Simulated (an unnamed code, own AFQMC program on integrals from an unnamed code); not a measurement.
# SiNH2 (doublet): AFQMC on the coupled-cluster ladder at scale of all distances = 1.762, cc-pVDZ

How near does AFQMC come to the top of the ladder for SiNH2 (doublet)?

Program: unnamed code, Gaussian basis, and an in-house AFQMC program on its integrals; all values are calculated. Level of theory: cc-pVDZ, frozen cores. These are calculated values, not measurements.

To be run: PBE (unrestricted); r2SCAN (unrestricted); PBE0 (unrestricted); B3LYP (unrestricted); wB97M-V (unrestricted); B2PLYP (unrestricted); CCSD(T) on UHF; CCSDT(Q) on UHF; Phaseless AFQMC, CISD trial on UHF; Phaseless AFQMC, single-determinant trial on UHF.

## (1) What is computed

The geometry derives from a PBE0/def2-TZVP stationary point (not a proven minimum). All distances are scaled together.

4 atoms, charge 0, spin multiplicity 2.

Atoms are counted from 1 here; the program's logs count them from 0.

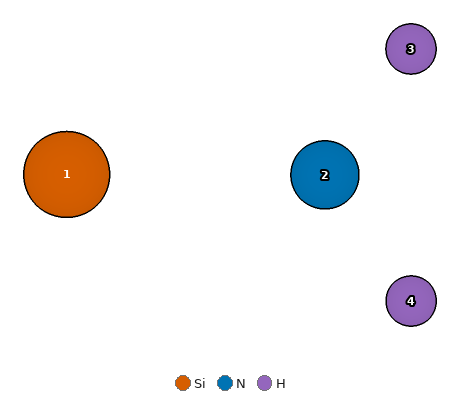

The geometry (silicon orange, nitrogen blue, hydrogen purple); atoms are numbered from 1 in the order of the file.

## (2) PBE (unrestricted)

The input, in.yaml:

```yaml
crystal:
  periodic: [false, false, false]
  atoms:
    - {symbol: Si, position_ang: [0.000000, 0.000000, 1.137427]}
    - {symbol: N, position_ang: [0.000000, 0.000000, -1.867608]}
    - {symbol: H, position_ang: [0.000000, 1.471257, -2.870297]}
    - {symbol: H, position_ang: [0.000000, -1.471257, -2.870297]}
basis:
  gaussian: {orbitals: cc-pVDZ}
magnetization: {spin_polarized: true, initial_magnetization: 1}
hamiltonian: {xc: {name: PBE}}
output: {orbitals: {seedname: orbitals}}
```

The run is started by

```sh
> dft run in.yaml --threads 1 --pin off --events-out ev --progress --plain --max-ram 1382MiB
```

Standard output:

```text
Functional definition: PBE
  name "PBE"
  cite "Perdew, Burke & Ernzerhof, Phys. Rev. Lett. 77, 3865 (1996) doi:10.1103/PhysRevLett.77.3865"
  parent pbe
  parameter kappa = 0.804
  parameter beta = 0.06672455060314922
  exchange = pbe_x(kappa = kappa, mu = beta*pi^2/3)
  correlation = pbe_c(beta = beta)
552 factors; their error is unknown
mean field evaluation 1: about -9358.5046 eV, gradient 5.6e1 eV
mean field evaluation 2: about -9058.7958 eV, gradient 1.2e2 eV
mean field evaluation 4: about -9358.4473 eV, gradient 6.5e1 eV
mean field evaluation 8: about -9383.3187 eV, gradient 3.0e0 eV
mean field evaluation 16: about -9383.5556 eV, gradient 3.7e-1 eV
mean field evaluation 32: about -9383.5675 eV, gradient 3.8e-6 eV
mean field evaluation 64: about -9383.3134 eV, gradient 2.9e-6 eV
mean field evaluation 96: about -9383.4696 eV, gradient 1.8e-6 eV
mean field evaluation 128: about -9380.7688 eV, gradient 1.2e1 eV
mean field evaluation 160: about -9383.5555 eV, gradient 1.4e-1 eV
mean field evaluation 192: about -9383.5544 eV, gradient 8.2e-3 eV
mean field evaluation 224: about -9383.2260 eV, gradient 6.7e-1 eV
mean field evaluation 256: about -9383.0762 eV, gradient 1.7e0 eV
mean field -9383.56754073 eV, -344.8397467111 hartree, gradient 3.8e-6 eV, S^2 1.827146; 19 other end points of the search recorded, 0 dependent functions left out
reference -9383.56757503 eV, -344.8397479718 hartree; 12, 11 occupied and 30, 31 virtual orbitals, 552 factors
Total energy: -9383.56757503 eV, -344.8397479718 hartree
```

It took 14 s on 1 thread of Intel Xeon Platinum 8488C (Sapphire Rapids), shared host.

From the report: ⟨S²⟩ of the determinant 1.827 (pure doublet: 0.75). The determinant is far from a pure spin state, so its energy mixes those of several spin states (harmless only where they are near-degenerate, as at dissociation).

## (3) r2SCAN (unrestricted)

in.yaml, as its differences from that of step 2:

```diff
@@ -10,3 +10,2 @@
 magnetization: {spin_polarized: true, initial_magnetization: 1}
-hamiltonian: {xc: {name: PBE}}
-output: {orbitals: {seedname: orbitals}}
+hamiltonian: {xc: {name: r2SCAN}}
```

Same command.

Standard output, shortened:

```text
Functional definition: r2SCAN
  name "r2SCAN"
  cite "Furness, Kaplan, Ning, Perdew & Sun, J. Phys. Chem. Lett. 11, 8208 (2020) doi:10.1021/acs.jpclett.0c02405"
  cite "Furness, Kaplan, Ning, Perdew & Sun, J. Phys. Chem. Lett. 11, 9248 (2020) doi:10.1021/acs.jpclett.0c03077"
  parent r2scan
[...]
552 factors; their error is unknown
[...]
mean field -9387.68977750 eV, -344.9912361186 hartree, gradient 4.6e-6 eV, S^2 2.336811; 27 other end points of the search recorded, 0 dependent functions left out
reference -9387.68978974 eV, -344.9912365684 hartree; 12, 11 occupied and 30, 31 virtual orbitals, 552 factors
Total energy: -9387.68978974 eV, -344.9912365684 hartree
```

Wall time 43 s (1 thread of Intel Xeon Platinum 8488C (Sapphire Rapids), shared host).

From the report: ⟨S²⟩ of the determinant 2.337 (pure doublet: 0.75). The determinant is far from a pure spin state, so its energy mixes those of several spin states (harmless only where they are near-degenerate, as at dissociation).

## (4) PBE0 (unrestricted)

in.yaml, as its differences from that of step 3:

```diff
@@ -10,2 +10,3 @@
 magnetization: {spin_polarized: true, initial_magnetization: 1}
-hamiltonian: {xc: {name: r2SCAN}}
+hamiltonian: {xc: {name: PBE0}}
+output: {orbitals: {seedname: orbitals}}
```

Same command.

Standard output, shortened:

```text
Functional definition: PBE0
  name "PBE0"
  cite "Adamo & Barone, J. Chem. Phys. 110, 6158 (1999) doi:10.1063/1.478522"
  cite "Perdew, Burke & Ernzerhof, Phys. Rev. Lett. 77, 3865 (1996) doi:10.1103/PhysRevLett.77.3865"
  parent pbe
[...]
410 factors; integrals over basis functions are off by at most 1.6e-3 eV
[...]
mean field -9383.92442139 eV, -344.8528618336 hartree, gradient 2.2e-6 eV, S^2 2.382604; 10 other end points of the search recorded, 0 dependent functions left out
reference -9383.92444900 eV, -344.8528628482 hartree; 12, 11 occupied and 30, 31 virtual orbitals, 410 factors
Total energy: -9383.92444900 eV, -344.8528628482 hartree
```

Wall time 11 s (1 thread of Intel Xeon Platinum 8488C (Sapphire Rapids), shared host).

From the report: ⟨S²⟩ of the determinant 2.383 (pure doublet: 0.75). The determinant is far from a pure spin state, so its energy mixes those of several spin states (harmless only where they are near-degenerate, as at dissociation).

## (5) B3LYP (unrestricted)

in.yaml, as its differences from that of step 4:

```diff
@@ -10,3 +10,2 @@
 magnetization: {spin_polarized: true, initial_magnetization: 1}
-hamiltonian: {xc: {name: PBE0}}
-output: {orbitals: {seedname: orbitals}}
+hamiltonian: {xc: {name: B3LYP}}
```

Launched as before.

Standard output, shortened:

```text
Functional definition: B3LYP
  name "B3LYP"
  cite "Stephens, Devlin, Chabalowski & Frisch, J. Phys. Chem. 98, 11623 (1994) doi:10.1021/j100096a001"
  cite "Becke, Phys. Rev. A 38, 3098 (1988) doi:10.1103/PhysRevA.38.3098"
  cite "Lee, Yang & Parr, Phys. Rev. B 37, 785 (1988) doi:10.1103/PhysRevB.37.785"
  cite "Vosko, Wilk & Nusair, Can. J. Phys. 58, 1200 (1980) doi:10.1139/p80-159"
[...]
410 factors; integrals over basis functions are off by at most 1.6e-3 eV
[...]
mean field -9389.81967532 eV, -345.0695084197 hartree, gradient 8.7e-6 eV, S^2 2.208564; 27 other end points of the search recorded, 0 dependent functions left out
reference -9389.81990779 eV, -345.0695169627 hartree; 12, 11 occupied and 30, 31 virtual orbitals, 410 factors
Total energy: -9389.81990779 eV, -345.0695169627 hartree
```

Wall time 19 s (1 thread of Intel Xeon Platinum 8488C (Sapphire Rapids), shared host).

From the report: ⟨S²⟩ of the determinant 2.209 (pure doublet: 0.75). The determinant is far from a pure spin state, so its energy mixes those of several spin states (harmless only where they are near-degenerate, as at dissociation).

## (6) wB97M-V (unrestricted)

in.yaml, as its differences from that of step 5:

```diff
@@ -10,2 +10,3 @@
 magnetization: {spin_polarized: true, initial_magnetization: 1}
-hamiltonian: {xc: {name: B3LYP}}
+hamiltonian: {xc: {name: wB97M-V}}
+output: {orbitals: {seedname: orbitals}}
```

The command is unchanged.

Standard output, shortened:

```text
Functional definition: wB97M-V
  name "wB97M-V"
  cite "Mardirossian & Head-Gordon, J. Chem. Phys. 144, 214110 (2016) doi:10.1063/1.4952647"
  cite "Becke, J. Chem. Phys. 107, 8554 (1997) doi:10.1063/1.475007"
  cite "Vydrov & Van Voorhis, J. Chem. Phys. 133, 244103 (2010) doi:10.1063/1.3521275"
  # Of w^i u^j: cxij and so on, Table III.
[...]
  gx(w, u) = 1 - cx + cx01*u + cx10*w
  gss(w, u) = css00 + css04*u^4 + css10*w + css20*w^2 + css43*w^4*u^3
  gos(w, u) = cos00 + cos10*w + (cos20 + cos21*u)*w^2 + (cos60 + cos61*u)*w^6
[...]
      + integral(e_c_pw_mod_opposite_spin*gos(b97_w_opposite, b97_u_opposite)) + vv10(b, c)
410 factors; integrals over basis functions are off by at most 1.6e-3 eV
133 factors; integrals over basis functions are off by at most 1.9e-5 eV
[...]
mean field -9387.54618239 eV, -344.9859590955 hartree, gradient 3.3e-6 eV, S^2 2.355575; 4 other end points of the search recorded, 0 dependent functions left out
reference -9387.54621790 eV, -344.9859604004 hartree; 12, 11 occupied and 30, 31 virtual orbitals, 410 factors
Total energy: -9387.54621790 eV, -344.9859604004 hartree
```

Wall time 21 s (1 thread of Intel Xeon Platinum 8488C (Sapphire Rapids), shared host).

From the report: ⟨S²⟩ of the determinant 2.356 (pure doublet: 0.75). The determinant is far from a pure spin state, so its energy mixes those of several spin states (harmless only where they are near-degenerate, as at dissociation).

## (7) B2PLYP (unrestricted)

in.yaml, as its differences from that of step 6:

```diff
@@ -10,3 +10,3 @@
 magnetization: {spin_polarized: true, initial_magnetization: 1}
-hamiltonian: {xc: {name: wB97M-V}}
-output: {orbitals: {seedname: orbitals}}
+hamiltonian: {xc: {name: B2PLYP}}
+correlation: {electrons: outside_noble_gas}
```

Same command.

Standard output, shortened:

```text
Functional definition: B2PLYP
  name "B2PLYP"
  cite "Grimme, J. Chem. Phys. 124, 034108 (2006) doi:10.1063/1.2148954"
  cite "Becke, Phys. Rev. A 38, 3098 (1988) doi:10.1103/PhysRevA.38.3098"
  cite "Lee, Yang & Parr, Phys. Rev. B 37, 785 (1988) doi:10.1103/PhysRevB.37.785"
[...]
410 factors; integrals over basis functions are off by at most 1.6e-3 eV
[...]
mean field -9382.54488723 eV, -344.8021648885 hartree, gradient 1.5e-8 eV, S^2 2.820606; 14 other end points of the search recorded, 0 dependent functions left out
6 core orbitals not correlated: weight in the atoms' cores, before any rotation towards them, 1.000 or more for the frozen orbitals, at most 0.000 for the correlated occupied ones
reference -9382.54502946 eV, -344.8021701154 hartree; 6, 5 occupied and 30, 31 virtual orbitals, 410 factors
second order -5.41235575 eV of doubles, -0.00000000 eV of singles
Total energy: -9384.00636552 eV, -344.8558732248 hartree
```

It took 13 s on 1 thread of Intel Xeon Platinum 8488C (Sapphire Rapids), shared host.

From the report: ⟨S²⟩ of the determinant 2.821 (pure doublet: 0.75). The determinant is far from a pure spin state, so its energy mixes those of several spin states (harmless only where they are near-degenerate, as at dissociation).

## (8) CCSD(T) on UHF

in.yaml, as its differences from that of step 7:

```diff
@@ -10,3 +10,2 @@
 magnetization: {spin_polarized: true, initial_magnetization: 1}
-hamiltonian: {xc: {name: B2PLYP}}
-correlation: {electrons: outside_noble_gas}
+correlation: {method: ccsd_t, electrons: outside_noble_gas, hamiltonian_folder: ham}
```

The command is unchanged.

Standard output, shortened:

```text
Functional definition: HF
  name "HF"
  cite "Fock, Z. Phys. 61, 126 (1930) doi:10.1007/BF01340294"
  parent pbe
[...]
410 factors; integrals over basis functions are off by at most 1.6e-3 eV
[...]
mean field -9367.41982833 eV, -344.2463292260 hartree, gradient 3.1e-6 eV, S^2 3.252333; 26 other end points of the search recorded, 0 dependent functions left out
determinant -9367.41982833 eV, -344.2463292260 hartree, with singles and doubles -9372.72128984 eV, -344.4411543431 hartree
determinant -9367.30132342 eV, -344.2419742508 hartree, with singles and doubles -9372.60769632 eV, -344.4369798580 hartree
determinant -9367.29389399 eV, -344.2417012241 hartree, with singles and doubles -9372.60247734 eV, -344.4367880641 hartree
determinant -9367.06340779 eV, -344.2332310126 hartree, with singles and doubles -9372.37056602 eV, -344.4282654801 hartree
[...]
determinant -9367.29389399 eV, -344.2417012241 hartree, with singles and doubles -9372.69670390 eV, -344.4402508265 hartree
determinant -9367.06340779 eV, -344.2332310126 hartree, with singles and doubles -9372.47978561 eV, -344.4322792263 hartree
determinant -9367.05436045 eV, -344.2328985292 hartree, with singles and doubles -9372.45170360 eV, -344.4312472313 hartree
6 core orbitals not correlated: weight in the atoms' cores, before any rotation towards them, 1.000 or more for the frozen orbitals, at most 0.000 for the correlated occupied ones
reference -9367.41982833 eV, -344.2463292260 hartree; 6, 5 occupied and 30, 31 virtual orbitals, 410 factors
second order -3.69754324 eV of doubles, -0.00000000 eV of singles
cycle   1  -5.41681088 eV  change   -2.9e-6 eV  update   4.9e-6
perturbative correction -0.22173156 eV, -0.0081484845 hartree
WARN: the results are in doubt because among natural orbitals full CI differs from the method by -0.089 eV
Total energy: -9373.05837078 eV, -344.4535418389 hartree
In doubt: among natural orbitals full CI differs from the method by -0.089 eV
```

Run time: 11 s. Hardware: 1 thread of Intel Xeon Platinum 8488C (Sapphire Rapids), shared host.

From the report: ⟨S²⟩ of the determinant 3.252 (pure doublet: 0.75); correlation -5.6385 eV; T1 0.078; largest double amplitude 0.16. The determinant is far from a pure spin state, so its energy mixes those of several spin states (harmless only where they are near-degenerate, as at dissociation). The program marks this result as in doubt; its last lines say why.

This run also writes the integrals to the folder ham.

(Continued in part 2 of 2.)
